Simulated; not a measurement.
# MoTe₂: phonon dispersion

MoTe₂, hexagonal, space group P6₃/mmc (No. 194); a = 3.497 Å and c = 13.701 Å. Frequencies computed with PBE+D3(BJ) by density-functional perturbation theory on 3 × 3 × 1 wavevectors (a plane-wave cutoff of 420 eV and 9 × 9 × 2 k-points), at the computed lattice constants. The density of states beside it is slightly smoothed.

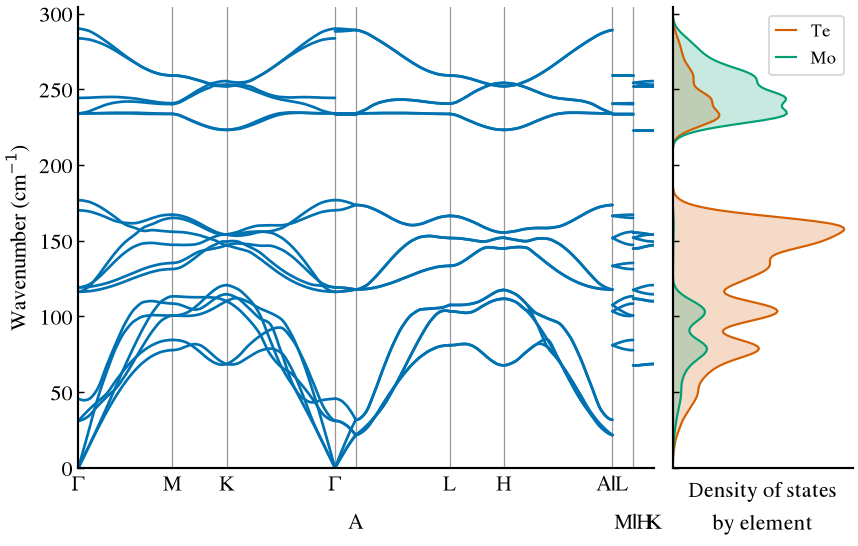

18 branches are drawn, three for each of the six atoms of the primitive cell. Between 177 and 223 cm⁻¹ there are no modes; this gap parts the lower 12 branches from the upper 6. Te has most of the kinetic energy under the gap (about 85 %), Mo over it (about 75 %). Along Γ–A, for example, the two lowest branches coincide: they are the transverse acoustic pair, which reaches 21.7 cm⁻¹ at A. At 300 K the thermal energy kT corresponds to 209 cm⁻¹; the harmonic heat capacity then reaches 95 % of the classical 3R per mole of atoms.

Along one cell axis the force constants reach over a single cell, so the dispersion in that direction is only rough.

Measured cost: 16 min on 4 threads of Intel Xeon at 2.50GHz (Skylake/Cascade Lake), shared host (DFPT phonons, PBE+D3(BJ), Te2Mo, 6 atoms, k-mesh 9×9×2, cutoff 420 eV, q-mesh 3×3×1).
